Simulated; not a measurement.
# Diffusion barrier of Si in Si, part 2 of 3

Aim: the barrier when Si trades places with a neighbouring Si vacancy in Si, in a supercell of 32 host sites with charge +2. The ends are relaxed and joined by a climbing-image nudged elastic band.

DFT PBE, scalar-relativistic, plane waves, PAW. The steps go on from the part before.

## (6) More of the same log: Si on a Si site beside a Si vacancy, charge +2, atoms relaxed

The log, continued:

```text
  Σ components = -19717.678045   (vs F -19717.678045, Δ=0.00e0)
--- Forces (eV/Å), atoms counted from 1 ---
  atom   1  Si    -0.00087603    -0.00087603    -0.00087603
  atom   2  Si     0.00595089    -0.00595089    -0.00139658
  atom   3  Si    -0.00595089     0.00139658    -0.00595089
  atom   4  Si     0.00139658     0.00595089     0.00595089
  atom   5  Si    -0.00595089    -0.00139658     0.00595089
  atom   6  Si     0.00595089     0.00139658     0.00595089
  atom   7  Si     0.00595089    -0.00139658    -0.00595089
  atom   8  Si    -0.00595089     0.00595089    -0.00139658
  atom   9  Si     0.00139658    -0.00595089    -0.00595089
  atom  10  Si     0.00087603    -0.00087603     0.00087603
  atom  11  Si    -0.00595089    -0.00595089     0.00139658
  atom  12  Si     0.00595089     0.00595089     0.00139658
  atom  13  Si     0.00087603     0.00087603    -0.00087603
  atom  14  Si    -0.00087603     0.00087603     0.00087603
  atom  15  Si    -0.00139658     0.00595089    -0.00595089
  atom  16  Si    -0.00139658    -0.00595089     0.00595089
  atom  17  Si     0.00936783    -0.01324758     0.01324758
  atom  18  Si     0.01324758    -0.00936783     0.01324758
  atom  19  Si     0.00000000     0.00000000    -0.00000000
  atom  20  Si    -0.01324758     0.01324758     0.00936783
  atom  21  Si     0.00000000     0.00000000    -0.00000000
  atom  22  Si     0.00936783     0.01324758    -0.01324758
  atom  23  Si    -0.01324758     0.00936783     0.01324758
  atom  24  Si    -0.00936783     0.01324758     0.01324758
  atom  25  Si    -0.01324758    -0.00936783    -0.01324758
  atom  26  Si     0.01324758     0.01324758    -0.00936783
  atom  27  Si     0.00000000    -0.00000000     0.00000000
  atom  28  Si    -0.01324758    -0.01324758    -0.00936783
  atom  29  Si    -0.00936783    -0.01324758    -0.01324758
  atom  30  Si     0.01324758     0.00936783    -0.01324758
  atom  31  Si     0.01324758    -0.01324758     0.00936783
  max |Σ_I F_I| component: 2.60e-17 eV/Å
--- Band table (eV) ---
  k-point 0: bands = ["-5.3277", "-5.3277", "-5.3277", "-5.0615", "-3.4596", "-3.4596", "-3.4596", "-3.4586", "-3.4586", "-3.4565", "-3.4565", "-3.4565", "-3.4285", "-3.4285", "-3.4285", "-2.1286", "-0.6515", "-0.6515", "-0.6515", "-0.6477", "-0.6477", "-0.6477", "-0.6218", "-0.6218", "-0.3730", "-0.3730", "-0.3730", "1.2689", "1.8478", "1.8478", "1.8478", "2.0735", "2.2237", "2.2237", "2.2237", "2.2447", "2.2447", "2.2447", "2.2738", "2.2738", "2.6922", "2.6922", "2.6922", "3.4717", "3.4717", "3.4717", "3.5352", "3.5442", "3.5442", "3.5771", "3.5771", "3.5771", "4.1895", "4.1895", "4.1895", "4.3099", "4.9007", "4.9007", "4.9368", "4.9368", "4.9368", "6.1878", "6.1878", "6.1878", "7.2647", "7.2647", "7.2647", "7.2826", "7.2826", "7.2826", "7.3715", "7.5042", "7.5042", "7.5042", "7.5451", "7.5451", "7.9452", "7.9452", "7.9452", "9.0081", "9.1899", "9.1899", "9.1899", "9.3342", "9.3342", "9.5698", "9.5698", "9.5698", "10.2122", "10.2122", "10.2122", "10.3180"]
  k-point 1: bands = ["-5.7804", "-4.8297", "-4.8297", "-4.7863", "-4.5623", "-4.0259", "-3.9890", "-3.9890", "-3.8100", "-3.5272", "-3.0804", "-3.0804", "-3.0502", "-2.5562", "-2.0090", "-1.9280", "-1.9280", "-1.4259", "-0.8286", "-0.8030", "-0.8030", "-0.7208", "-0.5294", "-0.4602", "-0.4602", "0.0076", "0.9495", "1.3967", "1.4168", "1.4168", "1.5802", "1.7067", "1.8020", "1.8020", "2.4050", "2.4744", "2.4834", "2.4834", "2.8906", "3.0186", "3.0792", "3.0792", "3.1397", "3.1656", "3.1656", "3.1894", "3.2135", "3.2541", "3.2541", "3.5326", "3.7127", "3.7127", "4.2190", "4.3016", "4.3232", "4.3232", "4.3731", "4.4826", "4.7541", "4.7541", "4.9009", "5.6645", "6.0810", "6.0810", "6.5934", "7.3847", "7.8097", "7.8126", "7.8126", "7.8345", "7.8877", "8.0103", "8.0103", "8.1454", "8.1866", "8.3509", "8.4083", "8.4083", "8.7310", "8.7310", "8.7338", "8.7409", "8.9242", "9.3538", "9.3810", "9.3810", "9.4465", "9.4465", "9.5371", "9.5459", "9.5617", "9.5617"]
--- Relaxed structure (4 steps of the walk, 4 accepted, 0 SCFs on fresh bases) ---
  F+E_penalty+E_count = -19717.67804525 eV   max|allowed force component| = 1.325e-2 eV/Å
  atoms:
    - { symbol: Si, position: [0.5000000000000001, -0.011114725715917873, 0.7500000000000001] }
    - { symbol: Si, position: [0.750636839515787, -0.0001784067581146187, 0.49982159324188535] }
    - { symbol: Si, position: [0.7501784067581148, 0.7508152462739017, 0.7500000000000001] }
    - { symbol: Si, position: [-0.0008152462739015459, -0.0006368395157869411, 0.2491847537260985] }
    - { symbol: Si, position: [-0.0008152462739015182, 0.7491847537260986, 0.49936316048421314] }
    - { symbol: Si, position: [0.0008152462739015182, 0.5001784067581146, 0.7500000000000001] }
    - { symbol: Si, position: [0.2498215932418854, -0.00017840675811460482, 0.0006368395157869411] }
    - { symbol: Si, position: [0.24936316048421311, 0.7491847537260985, 0.2491847537260984] }
    - { symbol: Si, position: [0.2498215932418854, 0.500636839515787, 0.4998215932418854] }
    - { symbol: Si, position: [0.23888527428408204, 0.2500000000000001, 0.75] }
    - { symbol: Si, position: [0.5, 0.7508152462739016, 0.0001784067581146187] }
    - { symbol: Si, position: [0.5000000000000001, 0.5001784067581148, 0.25081524627390156] }
    - { symbol: Si, position: [0.5, 0.25000000000000006, 0.48888527428408207] }
    - { symbol: Si, position: [0.761114725715918, 0.511114725715918, 0.011114725715917873] }
    - { symbol: Si, position: [0.7501784067581148, 0.25000000000000006, 0.2508152462739016] }
    - { symbol: Si, position: [0.0008152462739015459, 0.25, 0.00017840675811460482] }
    - { symbol: Si, position: [0.7530398352842325, 0.24999999999999997, 0.5038348921140333] }
    - { symbol: Si, position: [0.7530398352842327, 0.003834892114033277, 0.7500000000000003] }
    - { symbol: Si, position: [5.978130897633741e-20, 0.25, 0.25] }
    - { symbol: Si, position: [0.0007950568298009109, -0.003039835284232323, 0.49696016471576776] }
    - { symbol: Si, position: [5.97813089763373e-20, 0.7500000000000001, 0.7500000000000001] }
    - { symbol: Si, position: [0.2538348921140333, 0.25000000000000006, 0.00303983528423238] }
    - { symbol: Si, position: [0.24696016471576765, -0.0030398352842323797, 0.2507950568298009] }
    - { symbol: Si, position: [0.24696016471576762, 0.7507950568298011, 0.4969601647157677] }
    - { symbol: Si, position: [0.2538348921140334, 0.5030398352842324, 0.7500000000000001] }
    - { symbol: Si, position: [0.5, 0.0038348921140332337, 0.003039835284232323] }
    - { symbol: Si, position: [0.5, 0.75, 0.25000000000000006] }
    - { symbol: Si, position: [0.5, 0.5030398352842324, 0.5038348921140332] }
    - { symbol: Si, position: [0.746165107885967, 0.7492049431701994, -0.003834892114033277] }
    - { symbol: Si, position: [0.7461651078859668, 0.49616510788596674, 0.24920494317019914] }
    - { symbol: Si, position: [-0.0007950568298009109, 0.4961651078859668, -0.0038348921140332337] }
```

Wall time 17 s (4 threads of AMD EPYC 7R43 (Zen 3), shared host); peak memory 0.97 GiB.

Relaxation path:

| step | energy from step 1 (eV/cell) | largest force component (eV/Å) |
| --- | --- | --- |
| 1 | 0.0000 | 0.4182 |
| 2 | -0.1404 | 0.0631 |
| 3 | -0.1504 | 0.0266 |
| 4 | -0.1520 | 0.0132 |

Step 1 is the start.

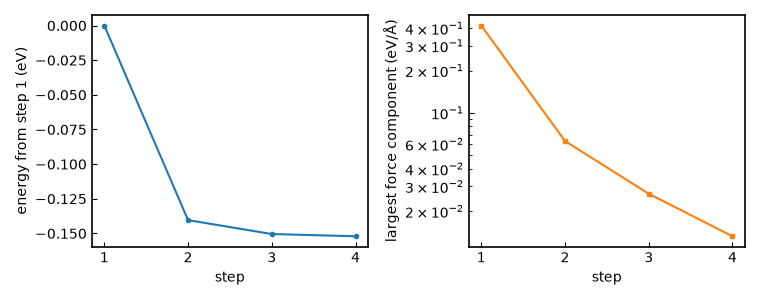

How energy and force went from step to step.

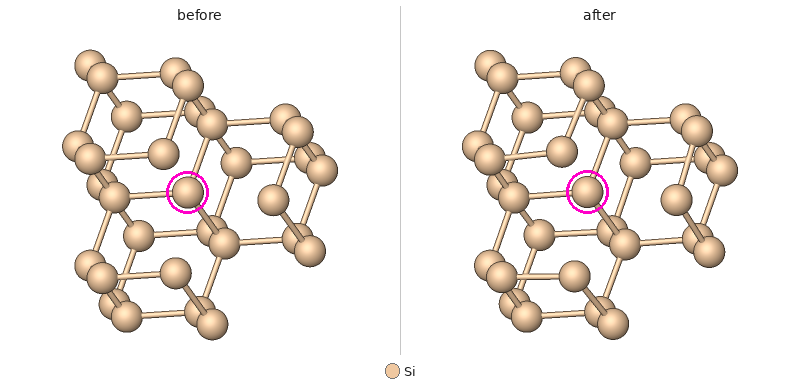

The structure before (left) and after (right), drawn at the same scale. Each atom of the cell is drawn once, at one copy chosen for all pictures, so bonds across the cell's faces may be missing.

The largest move, 0.11 Å, is shared by several atoms, Si13 among them.

The maps below use the cell's axes, with the origin moved to put the defect at the centre.

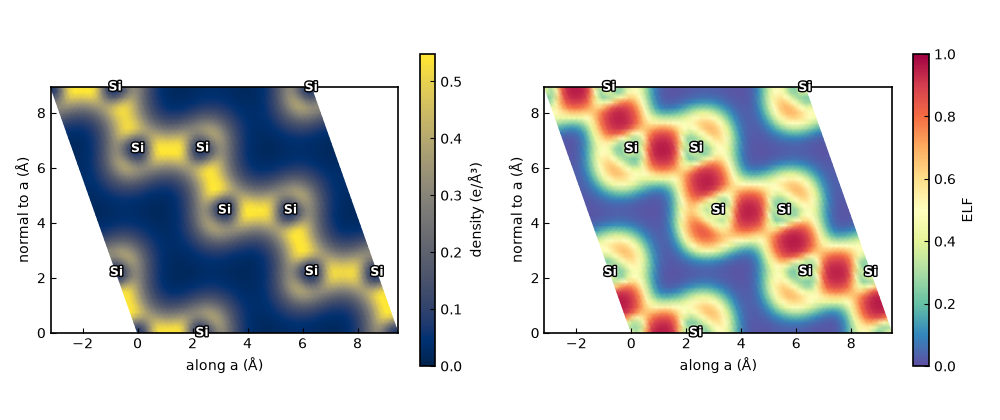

Density (left) and ELF (right) in a lattice plane of the grid's cell (edges 9.47 and 9.47 Å, at 0.510 of the third edge), which holds Si. Only atoms in the plane are labelled. Both are smooth fields of the valence electrons: close to the nuclei they are not physical.

Maxima of ELF outside the ion cores: 0.96 on the Si–Si line, 1.2 Å from Si; 0.77 beside Si, off the lines to its neighbours, 1.1 Å from Si.

## (7) The cell after the jump, relaxed

Si now sits on the site that was empty.

input.yaml

```yaml
crystal:
  lattice:
    - [5.4700937555, -5.4700937555, 5.4700937555]
    - [-5.4700937555, -5.4700937555, -5.4700937555]
    - [5.4700937555, 5.4700937555, -5.4700937555]
  atoms:
    - { symbol: Si, position: [0.5, 0.25, 0.75] }
    - { symbol: Si, position: [0.75, 0.0, 0.5] }
    - { symbol: Si, position: [0.75, 0.75, 0.75] }
    - { symbol: Si, position: [0.0, 0.0, 0.25] }
    - { symbol: Si, position: [0.0, 0.75, 0.5] }
    - { symbol: Si, position: [0.0, 0.5, 0.75] }
    - { symbol: Si, position: [0.25, 0.0, 0.0] }
    - { symbol: Si, position: [0.25, 0.75, 0.25] }
    - { symbol: Si, position: [0.25, 0.5, 0.5] }
    - { symbol: Si, position: [0.25, 0.25, 0.75] }
    - { symbol: Si, position: [0.5, 0.75, 0.0] }
    - { symbol: Si, position: [0.5, 0.5, 0.25] }
    - { symbol: Si, position: [0.5, 0.25, 0.5] }
    - { symbol: Si, position: [0.75, 0.5, 0.0] }
    - { symbol: Si, position: [0.75, 0.25, 0.25] }
    - { symbol: Si, position: [0.0, 0.25, 0.0] }
    - { symbol: Si, position: [0.75, 0.25, 0.5] }
    - { symbol: Si, position: [0.75, 0.0, 0.75] }
    - { symbol: Si, position: [0.0, 0.25, 0.25] }
    - { symbol: Si, position: [0.0, 0.0, 0.5] }
    - { symbol: Si, position: [0.0, 0.75, 0.75] }
    - { symbol: Si, position: [0.25, 0.25, 0.0] }
    - { symbol: Si, position: [0.25, 0.0, 0.25] }
    - { symbol: Si, position: [0.25, 0.75, 0.5] }
    - { symbol: Si, position: [0.25, 0.5, 0.75] }
    - { symbol: Si, position: [0.5, 0.0, 0.0] }
    - { symbol: Si, position: [0.5, 0.75, 0.25] }
    - { symbol: Si, position: [0.5, 0.5, 0.5] }
    - { symbol: Si, position: [0.75, 0.75, 0.0] }
    - { symbol: Si, position: [0.75, 0.5, 0.25] }
    - { symbol: Si, position: [0.0, 0.5, 0.0] }
total_charge: 2
basis:
  ecutwfc: 420
  xc_grid: 2
kpoints:
  mp_grid: { grid: [2, 2, 2], shift: [0.5, 0.5, 0.5] }
hamiltonian:
  xc: pbe
scf:
  occupations: { method: gaussian, width: 0.02 }
output:
  forces: true
  stress: false
  eigenvalues: true
  write_density: true
  write_potential: true
  elf: true
  volumetric_format: npy
relax:
  adjacent_minimum: "off"
  f_tol: 0.02
  max_steps: 60
```

On the command line:

```
> dft run input.yaml --threads 4 --pin off --max-ram 10240MiB --backend cpu --events-out ev --progress --plain --runs-dir out
```

What it wrote, shortened:

```text
Warning: RAYON_NUM_THREADS=4 ignored (pool sized by the plan → 4); use --threads N
[...]
[... 3 set-up lines as earlier in the session ...]
[...]
Crystal: 31 atoms, lattice volume = 654.703 Å³
Basis set: ecut = 420 eV, 12839 PW (Γ), exchange–correlation on 128×128×128 points (8 copies of the dense FFT grid, shifted against one another)
[...]
relax step   3: F+E_penalty+E_count = -19717.67642449 eV  Δ(F+E_penalty+E_count) = -1.004e-2 eV  max|allowed force component| = 2.658e-2 eV/Å  Δτ_max = 0.0303 Å  (5 SCF iters, accepted)
[...]
relax step   4: F+E_penalty+E_count = -19717.67804527 eV  Δ(F+E_penalty+E_count) = -1.621e-3 eV  max|allowed force component| = 1.325e-2 eV/Å  Δτ_max = 0.0147 Å  (5 SCF iters, accepted)
SCF converged after 5 iterations
Free energy (F): -19717.678045 eV
[...]
E sigma→0 (E₀):  -19717.678045 eV
Fermi energy:    5.300664 eV
[...]
```

## (8) More of the same log: Si after trading places with the vacancy, charge +2, atoms relaxed

Output, continued, shortened:

```text
[...]
--- Forces (eV/Å), atoms counted from 1 ---
  atom   1  Si     0.00087618     0.00087618     0.00087618
  atom   2  Si    -0.00936755    -0.01324765     0.01324765
  atom   3  Si     0.01324765     0.00936755     0.01324765
  atom   4  Si    -0.00000000     0.00000000     0.00000000
  atom   5  Si    -0.01324765     0.01324765    -0.00936755
  atom   6  Si     0.00000000    -0.00000000    -0.00000000
[...]
    - { symbol: Si, position: [0.5, 0.0, 0.011114730749013119] }
    - { symbol: Si, position: [0.5, 0.7498216004937832, 0.24918475382497826] }
    - { symbol: Si, position: [0.5, 0.49918475382497834, 0.4998216004937831] }
    - { symbol: Si, position: [0.750178399506217, 0.7493631533311952, 0.00017839950621689266] }
    - { symbol: Si, position: [0.7506368466688049, 0.5008152461750217, 0.25081524617502177] }
    - { symbol: Si, position: [0.000815246175021711, 0.5008152461750217, 0.000636846668804758] }
```

It took 17 s on 4 threads of AMD EPYC 7R43 (Zen 3), shared host; peak memory 0.97 GiB.

Relaxation path:

| step | energy from step 1 (eV/cell) | largest force component (eV/Å) |
| --- | --- | --- |
| 1 | 0.0000 | 0.4182 |
| 2 | -0.1404 | 0.0631 |
| 3 | -0.1504 | 0.0266 |
| 4 | -0.1520 | 0.0132 |

Step 1 is the start.

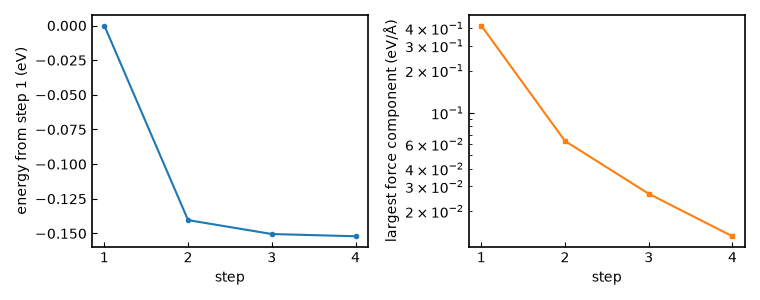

How energy and force went from step to step.

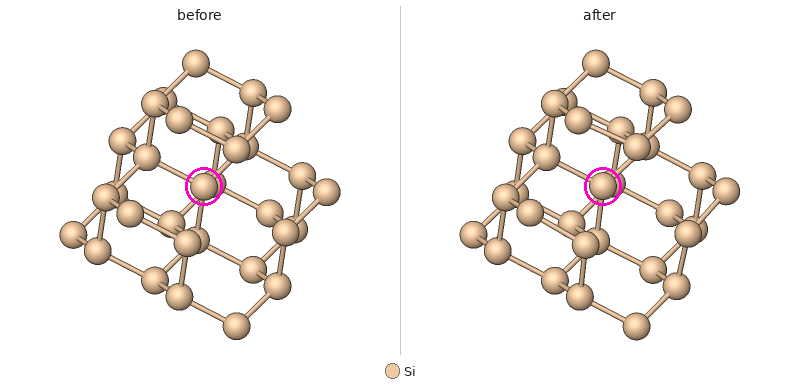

Before and after, at one scale. Each atom of the cell is drawn once, at one copy chosen for all pictures, so bonds across the cell's faces may be missing.

The largest move, 0.11 Å, is shared by several atoms, Si1 among them.

The maps below use the cell's axes, with the origin moved to put the defect at the centre.

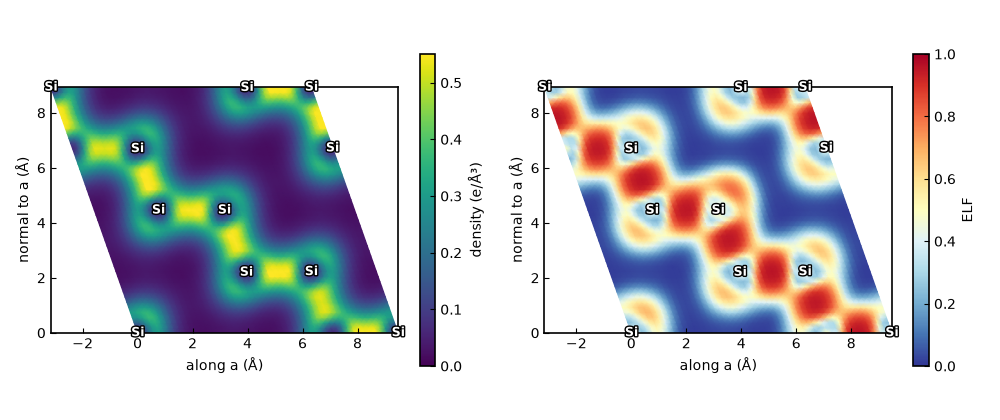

Density (left) and ELF (right) in a lattice plane of the grid's cell (edges 9.47 and 9.47 Å, at 0.475 of the third edge), which holds Si. Only atoms in the plane are labelled. Both are smooth fields of the valence electrons: close to the nuclei they are not physical.

Outside the cores ELF peaks at 0.96 on the Si–Si line, 1.2 Å from Si; 0.77 beside Si, off the lines to its neighbours, 1.1 Å from Si.

(Continued in part 3 of 3.)
